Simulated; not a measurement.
**Geometry relaxation, with input and output: TiO (part 1 of 3)**

TiO (C2/m, 10 atoms in the cell), computed with DFT, PBE, plane-wave PAW, default files, scalar-relativistic, frozen cores, spin-polarised.

Its volume is 1.06 times that of the source entry. It belongs to a series of runs on one base structure; here: volume scaled by 1.06, ions relaxed. Figures and captions count atoms from 1; the log counts them from 0 in places.

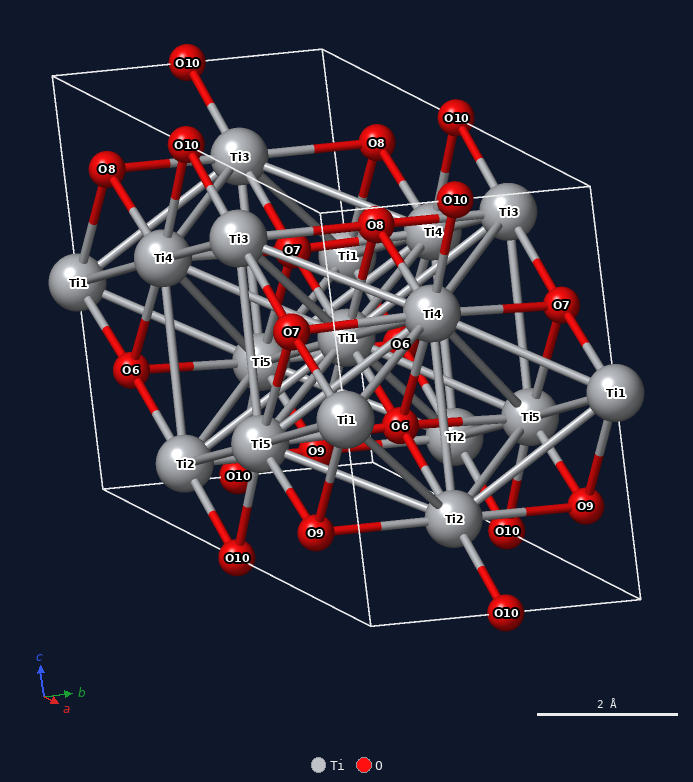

Fig. 1: The structure as given in the input (ball-and-stick view of the cell 2 times as large as that of the calculation, set on its symmetry axes, seen slightly off an axis; atoms are numbered from 1 in the order of the input). Near neighbours in the crystal (not all of them lie inside the picture): Ti has 4 O at 2.11 to 2.16 Å and 10 Ti at 2.91 to 3.19 Å; Ti has 5 O at 2.10 to 2.17 Å and 9 Ti at 2.82 to 3.09 Å; Ti has 5 O at 2.03 to 2.19 Å and 10 Ti at 2.82 to 3.19 Å; O has 5 Ti at 2.11 to 2.19 Å; O has 4 Ti at 2.03 to 2.10 Å.

### Results in brief

```tsv
quantity	value
outcome	converged
space group (tolerance 0.01 Å)	C2/m (12)
electrons treated	90
free energy	−15348.1504 eV
Fermi energy	13.701 eV
net moment of the cell	0.00 μB
integrated absolute moment	0.00 μB
pressure	−9.40 GPa
final volume	114.47 Å³
field gradient V_zz (10²¹ V/m²)	Ti −7.03, Ti −2.52, Ti −2.52, Ti −3.72, Ti −3.72, O 1.54, O 1.54, O 0.98 (the first 8 of 10 sites)
largest force (length of the vector) at the end, held atoms and coordinates included	0.018 eV/Å
final cell	a = 5.209 Å, b = 5.209 Å, c = 5.970 Å, α = 105.98°, β = 105.98°, γ = 47.83°
hardware	4 threads of Intel Xeon (Granite Rapids), 64 GiB of memory available, shared host
wall time	1.8 min (CPU time 6.7 min)
peak memory	2.5 GiB
```

### Remarks

The program warns: some starting moments were not kept; the SCF threshold is looser than advised for the printed stress. The cell is under a tension of 9.4 GPa at this level, so it is not at its equilibrium volume.

### Input
```yaml
crystal:
  lattice:
    - [4.7615918807, -2.1116181552, 0.0]
    - [4.7615918807, 2.1116181552, 0.0]
    - [-1.7981443075, 0.0, 5.6925902712]
  atoms:
    - { symbol: Ti, position: [0.0, 0.0, 0.5], spin: 2.0 }
    - { symbol: Ti, position: [0.3384191196, 0.3384191196, 0.1740446466], spin: 2.0 }
    - { symbol: Ti, position: [0.6615808804, 0.6615808804, 0.8259553534], spin: 2.0 }
    - { symbol: Ti, position: [0.3513788168, 0.3513788168, 0.6751117811], spin: 2.0 }
    - { symbol: Ti, position: [0.6486211832, 0.6486211832, 0.3248882189], spin: 2.0 }
    - { symbol: O, position: [0.1716046573, 0.1716046573, 0.3444950002] }
    - { symbol: O, position: [0.8283953427, 0.8283953427, 0.6555049998] }
    - { symbol: O, position: [0.1729816481, 0.1729816481, 0.8312988004] }
    - { symbol: O, position: [0.8270183519, 0.8270183519, 0.1687011996] }
    - { symbol: O, position: [0.5, 0.5, 0.0] }
magnetization:
  spin_polarized: true
kpoints:
  mp_grid: { grid: [10, 10, 7] }
scf:
  occupations: { method: fermi_dirac, width: 0.05 }
hamiltonian:
  xc: pbe
  pseudopotentials: { kind: paw, frozen_core: stored }
output:
  forces: true
  stress: true
  populations: true
  efg: { quadrupole_moments_barn: { Ti: 0.247, O: -0.02558 } }
  write_density: true
  write_potential: true
  elf: true
  volumetric_format: npy
relax:
  f_tol: 0.02
  max_steps: 60
```

Launched with:
```bash
dft run input.yaml --threads 4 --pin off --max-ram 8192MiB --backend cpu --events-out ev --progress --plain --runs-dir out
```

### Output
```
Warning: output.stress: scf.convergence.dr2_threshold = 1e-7 eV (the SCF's general default) is looser than the 1e-9 eV advised for a printed stress (1e-10 eV for each atom of the cell: 10). What an SCF threshold leaves in a stress goes as its square root, and in the free energy as the threshold itself, and one threshold admits the most on a small cell: of the crystals measured, under no hybrid functional and no lock of the moments, on runs that ended without the residual-converged pass, on stresses that held no estimate of that error, the worst erred by over 100 MPa in a component at 1e-7 eV an atom and by under 5 at 1e-10. Every solve of this run answers to scf.convergence.dr2_threshold, and the tensor of one is reported: a single SCF on the reported geometry and on this run's grids (its basis.xc_grid and basis.ecutrho_ratio typed), with scf.convergence.dr2_threshold at 1e-9 eV or tighter, prints it and tightens no other solve. Else set scf.convergence.dr2_threshold to 1e-9 eV or tighter. The threshold is an SCF's pass mark: one that does not reach it within its budget of iterations ends unconverged, or closes short of it on a stop that the run arms, and scf.convergence.dr2_threshold's page says what that costs each kind of run
Engine: dft, x86_64-unknown-linux-gnu
Pseudopotentials: kind: paw
Pseudopotential: Ti, paw, valence charge 12, recommended cutoff 420 eV (normal), Ti.paw
Pseudopotential: O, paw, valence charge 6, recommended cutoff 420 eV (normal), O.paw
Functional definition: PBE
  parameter kappa = 0.804
  parameter beta = 0.06672455060314922
  exchange = pbe_x(kappa = kappa, mu = beta*pi^2/3)
  correlation = pbe_c(beta = beta)
Crystal: 10 atoms, lattice volume = 114.474 Å³
Basis set: ecut = 420 eV, 2229 PW (Γ), exchange–correlation on 72×72×80 points (8 copies of the dense FFT grid, shifted against one another)
Bands: 60, of which v1, the nominal top of the filled ones, is band 45 counted from 1 (44 counted from 0)
Symmetry: 4 space group operations
Space group: C2/m (ITA 12), of the structure as read, at distance tolerance 4.9e-5 Å
Magnetic group: BNS 12.58 (UNI 65), of the structure as read, at distance tolerance 4.9e-5 Å
k-points: 196 of 700
Non-local potential: Ti, projectors of the file, l = 0: 3, l = 1: 2, l = 2: 3, l = 3: 1
Non-local potential: O, projectors of the file, l = 0: 2, l = 1: 2, l = 2: 1
PAW form: soft (Blöchl's): semilocal exchange-correlation on the pseudo side does not see the compensation charge
PAW one-centre angular grid: Ti, 590 points (default); XC on 64 Gauss nodes
PAW one-centre angular grid: O, 110 points (default); XC on 64 Gauss nodes
Initial density: superposition of atomic densities (chi_scale 0.1, normalization cell, long waves kept (reshape's long-wave potential 0.21 eV rms))
Starting moments: Σ|m| = 10 μB on 5 of 10 sites
Initial wavefunctions: pseudopotential atomic-orbital guess
Functional: x = pbe(κ = 0.804, μ = 0.2195149727645171), c = pbe(β = 0.06672455060314922)
SCF iter   1: F=—  HF=-15344.594571 eV  |F-HF|=—  |Δ(HF+E_count)|=         —  Δρ=7.81e-2 (↑6.02e-2 ↓7.81e-2)  dr2=2.02e1  dr2_m=2.45e0  M=4.694 μB ∫|m|=5.752 μB  β_m=0.30  ethr=3.10e-3  ⟨swp⟩=6.3  Hψ=89040  notcnv=0
Mixer restart at iter 1: flushing history
preconditioner: auto → Kerker (q_TF=auto, 2.621 Å⁻¹)  [metal: Δε(μ)=0.001 eV  Ē_g=9.299 eV  σ=0.050 eV  W_gap=0.01  n_scr=36 (ndim 8)  ℏωp=24.5 eV  f_vac=0.001  D(μ)=7.04/eV (n_scr^D=76)]
spin=Collinear: Kerker preconditioning applied to the charge; magnetization (m = ρ↑ − ρ↓) channel mixes plain (no charge-response kernel on spin).
SCF iter   2: F=—  HF=-15346.604182 eV  |F-HF|=—  |Δ(HF+E_count)|=    2.01e0  Δρ=5.32e-2 (↑4.23e-2 ↓5.32e-2)  dr2=9.42e0  dr2_m=1.72e0  M=4.247 μB ∫|m|=5.043 μB  β_m=0.55  ethr=3.10e-3  ⟨swp⟩=2.5  Hψ=39161  notcnv=0  defer=1676
SCF iter   3: F=—  HF=-15347.781620 eV  |F-HF|=—  |Δ(HF+E_count)|=    1.18e0  Δρ=2.78e-2 (↑2.14e-2 ↓2.78e-2)  dr2=3.47e0  dr2_m=4.60e-1  M=2.734 μB ∫|m|=3.217 μB  β_m=0.70  ethr=3.10e-3  ⟨swp⟩=2.8  Hψ=38098  notcnv=0  defer=1651
SCF iter   4: F=—  HF=-15347.938719 eV  |F-HF|=—  |Δ(HF+E_count)|=   1.57e-1  Δρ=1.02e-2 (↑1.02e-2 ↓9.45e-3)  dr2=2.92e-1  dr2_m=5.15e-2  M=0.674 μB ∫|m|=0.939 μB  β_m=0.85  ethr=3.10e-3  ⟨swp⟩=3.2  Hψ=41757  notcnv=0  defer=1469
SCF iter   5: F=—  HF=-15348.125401 eV  |F-HF|=—  |Δ(HF+E_count)|=         —  Δρ=6.88e-3 (↑6.88e-3 ↓6.31e-3)  dr2=1.11e-1  dr2_m=2.79e-2  M=0.190 μB ∫|m|=0.343 μB  β_m=0.85  ethr=3.25e-4  ⟨swp⟩=3.4  Hψ=42932  notcnv=0  defer=1231
Mixer restart at iter 5: flushing history
SCF iter   6: F=—  HF=-15348.133363 eV  |F-HF|=—  |Δ(HF+E_count)|=   7.96e-3  Δρ=4.09e-3 (↑4.09e-3 ↓3.94e-3)  dr2=5.50e-2  dr2_m=5.75e-3  M=0.090 μB ∫|m|=0.178 μB  β_m=0.89  ethr=1.23e-4  ⟨swp⟩=2.1  Hψ=37783  notcnv=0  defer=1231
SCF iter   7: F=—  HF=-15348.135995 eV  |F-HF|=—  |Δ(HF+E_count)|=   2.63e-3  Δρ=2.85e-3 (↑2.83e-3 ↓2.85e-3)  dr2=4.27e-2  dr2_m=1.42e-3  M=0.044 μB ∫|m|=0.096 μB  β_m=0.85  ethr=6.11e-5  ⟨swp⟩=2.3  Hψ=40670  notcnv=0  defer=1179
SCF iter   8: F=—  HF=-15348.132570 eV  |F-HF|=—  |Δ(HF+E_count)|=   3.43e-3  Δρ=5.96e-4 (↑5.96e-4 ↓5.74e-4)  dr2=4.67e-3  dr2_m=4.20e-5  M=-0.003 μB ∫|m|=0.013 μB  β_m=0.93  ethr=4.75e-5  ⟨swp⟩=2.1  Hψ=36925  notcnv=0  defer=1139
SCF iter   9: F=—  HF=-15348.133666 eV  |F-HF|=—  |Δ(HF+E_count)|=   1.10e-3  Δρ=5.37e-4 (↑5.37e-4 ↓3.50e-4)  dr2=1.41e-3  dr2_m=3.19e-5  M=-0.007 μB ∫|m|=0.013 μB  β_m=0.96  ethr=5.19e-6  ⟨swp⟩=2.0  Hψ=35986  notcnv=0  defer=1128
SCF iter  10: F=—  HF=-15348.133828 eV  |F-HF|=—  |Δ(HF+E_count)|=   1.62e-4  Δρ=3.23e-4 (↑2.52e-4 ↓3.23e-4)  dr2=3.59e-4  dr2_m=1.22e-5  M=-0.004 μB ∫|m|=0.009 μB  β_m=0.96  ethr=1.56e-6  ⟨swp⟩=2.3  Hψ=35955  notcnv=0  defer=1126
SCF iter  11: F=—  HF=-15348.133901 eV  |F-HF|=—  |Δ(HF+E_count)|=   7.31e-5  Δρ=1.64e-4 (↑1.42e-4 ↓1.64e-4)  dr2=1.25e-4  dr2_m=3.29e-6  M=-0.002 μB ∫|m|=0.005 μB  β_m=0.96  ethr=3.99e-7  ⟨swp⟩=2.0  Hψ=33389  notcnv=0  defer=1125
SCF iter  12: F=—  HF=-15348.133940 eV  |F-HF|=—  |Δ(HF+E_count)|=   3.86e-5  Δρ=8.83e-5 (↑8.69e-5 ↓8.83e-5)  dr2=2.95e-5  dr2_m=1.55e-6  M=-0.001 μB ∫|m|=0.003 μB  β_m=0.90  ethr=1.39e-7  ⟨swp⟩=2.0  Hψ=33393  notcnv=0  defer=1124
SCF iter  13: F=—  HF=-15348.133941 eV  |F-HF|=—  |Δ(HF+E_count)|=   1.18e-6  Δρ=2.85e-5 (↑1.94e-5 ↓2.85e-5)  dr2=8.83e-7  dr2_m=4.21e-7  M=-0.000 μB ∫|m|=0.002 μB  β_m=0.95  ethr=3.28e-8  ⟨swp⟩=2.0  Hψ=32646  notcnv=0  defer=1124
SCF iter  14: F=—  HF=-15348.133942 eV  |F-HF|=—  |Δ(HF+E_count)|=   5.93e-7  Δρ=1.19e-5 (↑1.07e-5 ↓1.19e-5)  dr2=3.05e-7  dr2_m=4.36e-8  M=-0.000 μB ∫|m|=0.001 μB  β_m=0.91  ethr=9.81e-10  ⟨swp⟩=2.0  Hψ=39952  notcnv=0  defer=1124
SCF iter  15: F=-15348.133941 eV  HF=-15348.133942 eV  |F-HF|=3.66e-7  |Δ(HF+E_count)|=   4.75e-8  Δρ=8.44e-6 (↑8.44e-6 ↓6.84e-6)  dr2=4.07e-7  dr2_m=6.16e-9  M=-0.000 μB ∫|m|=0.000 μB  ethr=3.39e-10  ⟨swp⟩=7.0  Hψ=140125  notcnv=0
WARN: the starting moments were not kept: the SCF closed with an absolute magnetisation of 3.5e-4 μB, where they sum to 10 μB in size (5 sites). That is at most 0.1 of that sum. Measured as dr2_m measures the in/out step, that magnetisation stands 1.3e-8 eV from none, at or under the dr2_threshold of 1.0e-5 eV: it is no larger than a step whose dr2_m would equal this threshold. The system may hold no moment; this SCF shows only that its start led to no more than that. To try another start: raise the starting moments (crystal.atoms[].spin, magnetization.per_species, magnetization.initial_magnetization, or on a non-collinear deck that types none of these the spinor_matrix: blocks that start its atoms; where the total moment is fixed, keep their sum and leave initial_magnetization as it is; typed ones take the place of any that the run laid by itself, positive ones on a crystal's lanthanoids without a Hubbard term where scf.initial_density.shell_occupations: [] is typed) or, if the notice of its spin-set hold's release reads "site moments contracting" or "site moments show no strong build", lengthen the hold (scf.mixing.spin_hold: { on: { confirm: 4 } }). Each may lead to a state that holds a moment. A second SCF, from the converged charge density, with the starting moments and any scf.initial_density.shell_occupations laid on it anew, would have followed, and was not run: the deck does not ask for one (magnetization.retry_lost_moments is false, the default). To let it run, set magnetization.retry_lost_moments: true and run the deck again, where that key's refused combinations let it; where memory then withholds it, that run's warning says so.
SCF 1 converged in 15 iterations: F = -15348.133941 eV  dr2 = 4.07e-7
  greatest PAW one-centre occupation: 0.999 electrons in one spin orbital (limit 2), on the Ti atom at site 2 (counted from 0), in its partial waves of l = 0
relax step   1: F+E_penalty+E_count = -15348.13394133 eV  Δ(F+E_penalty+E_count) = +0.000e0 eV  max|allowed force component| = 2.319e-1 eV/Å  Δτ_max = 0.0000 Å  (15 SCF iters, dr2 threshold 1.00e-5 eV, accepted)
Initial density: handed on by an earlier stage of this run
Starting moments: Σ|m| = 10 μB on 5 of 10 sites; this step starts from the density that it was given
Initial wavefunctions: those handed on with the density
iter 1 solved again at ethr=6.85e-6 eV; its pass at ethr=3.10e-3 eV (dr2=6.16e-3 eV) is discarded
SCF iter   1: F=—  HF=-15348.147026 eV  |F-HF|=—  |Δ(HF+E_count)|=         —  Δρ=1.99e-3 (↑1.65e-3 ↓1.99e-3)  dr2=6.06e-3  dr2_m=2.18e-3  M=-0.001 μB ∫|m|=0.011 μB  β_m=0.65  ethr=6.85e-6  ⟨swp⟩=2.1  Hψ=65682  notcnv=0  defer=1098
preconditioner: auto → Kerker (q_TF=auto, 2.283 Å⁻¹)  [metal: Δε(μ)=0.001 eV  Ē_g=9.518 eV  σ=0.050 eV  W_gap=0.01  n_scr=24 (ndim 8)  ℏωp=24.5 eV  f_vac=0.026  D(μ)=3.26/eV (n_scr^D=24)]
spin=Collinear: Kerker preconditioning applied to the charge; magnetization (m = ρ↑ − ρ↓) channel mixes plain (no charge-response kernel on spin).
SCF iter   2: F=—  HF=-15348.147889 eV  |F-HF|=—  |Δ(HF+E_count)|=   8.62e-4  Δρ=8.00e-4 (↑7.38e-4 ↓8.00e-4)  dr2=1.66e-3  dr2_m=3.58e-4  M=-0.000 μB ∫|m|=0.005 μB  β_m=0.64  ethr=6.74e-6  ⟨swp⟩=2.0  Hψ=31070  notcnv=0  defer=1098
SCF iter   3: F=—  HF=-15348.147991 eV  |F-HF|=—  |Δ(HF+E_count)|=   1.02e-4  Δρ=2.54e-4 (↑2.53e-4 ↓2.54e-4)  dr2=4.81e-4  dr2_m=9.81e-6  M=-0.000 μB ∫|m|=0.001 μB  β_m=0.64  ethr=1.85e-6  ⟨swp⟩=2.0  Hψ=31940  notcnv=0  defer=1098
SCF iter   4: F=—  HF=-15348.147876 eV  |F-HF|=—  |Δ(HF+E_count)|=   1.15e-4  Δρ=1.18e-4 (↑1.09e-4 ↓1.18e-4)  dr2=6.05e-5  dr2_m=2.04e-6  M=-0.000 μB ∫|m|=0.000 μB  β_m=0.79  ethr=5.35e-7  ⟨swp⟩=2.0  Hψ=31212  notcnv=0  defer=1098
SCF iter   5: F=—  HF=-15348.147926 eV  |F-HF|=—  |Δ(HF+E_count)|=   4.96e-5  Δρ=7.75e-5 (↑7.75e-5 ↓7.59e-5)  dr2=3.32e-5  dr2_m=9.09e-8  M=-0.000 μB ∫|m|=0.000 μB  β_m=0.74  ethr=6.73e-8  ⟨swp⟩=2.0  Hψ=33359  notcnv=0  defer=1098
SCF iter   6: F=—  HF=-15348.147951 eV  |F-HF|=—  |Δ(HF+E_count)|=   2.48e-5  Δρ=4.21e-5 (↑4.21e-5 ↓4.12e-5)  dr2=1.36e-5  dr2_m=3.14e-9  M=-0.000 μB ∫|m|=0.000 μB  β_m=0.87  ethr=3.69e-8  ⟨swp⟩=2.0  Hψ=33262  notcnv=0  defer=1098
SCF iter   7: F=—  HF=-15348.147964 eV  |F-HF|=—  |Δ(HF+E_count)|=   1.38e-5  Δρ=2.06e-5 (↑1.99e-5 ↓2.06e-5)  dr2=2.73e-6  dr2_m=6.41e-9  M=-0.000 μB ∫|m|=0.000 μB  β_m=0.89  ethr=1.52e-8  ⟨swp⟩=2.1  Hψ=41867  notcnv=0  defer=1098
SCF iter   8: F=—  HF=-15348.147964 eV  |F-HF|=—  |Δ(HF+E_count)|=   5.60e-7  Δρ=1.01e-5 (↑9.68e-6 ↓1.01e-5)  dr2=4.06e-7  dr2_m=1.23e-9  M=-0.000 μB ∫|m|=0.000 μB  β_m=0.92  ethr=3.04e-9  ⟨swp⟩=2.6  Hψ=42618  notcnv=0  defer=1098
SCF iter   9: F=—  HF=-15348.147964 eV  |F-HF|=—  |Δ(HF+E_count)|=   5.90e-7  Δρ=2.07e-5 (↑2.05e-5 ↓2.07e-5)  dr2=3.53e-6  dr2_m=8.80e-11  M=-0.000 μB ∫|m|=0.000 μB  β_m=0.76  ethr=4.51e-10  ⟨swp⟩=2.0  Hψ=33506  notcnv=0  defer=1098
SCF iter  10: F=-15348.147962 eV  HF=-15348.147964 eV  |F-HF|=2.09e-6  |Δ(HF+E_count)|=   1.30e-7  Δρ=1.55e-5 (↑1.54e-5 ↓1.55e-5)  dr2=2.22e-6  dr2_m=5.95e-11  M=-0.000 μB ∫|m|=0.000 μB  ethr=4.51e-10  ⟨swp⟩=7.0  Hψ=136384  notcnv=0
the starting moments were not kept: the SCF closed with an absolute magnetisation of 1.6e-5 μB, where they sum to 10 μB in size (5 sites). That is at most 0.1 of that sum. Measured as dr2_m measures the in/out step, that magnetisation stands 3.1e-11 eV from none, at or under the dr2_threshold of 3.4e-6 eV: it is no larger than a step whose dr2_m would equal this threshold.
SCF 2 converged in 10 iterations: F = -15348.147962 eV  dr2 = 2.22e-6
```
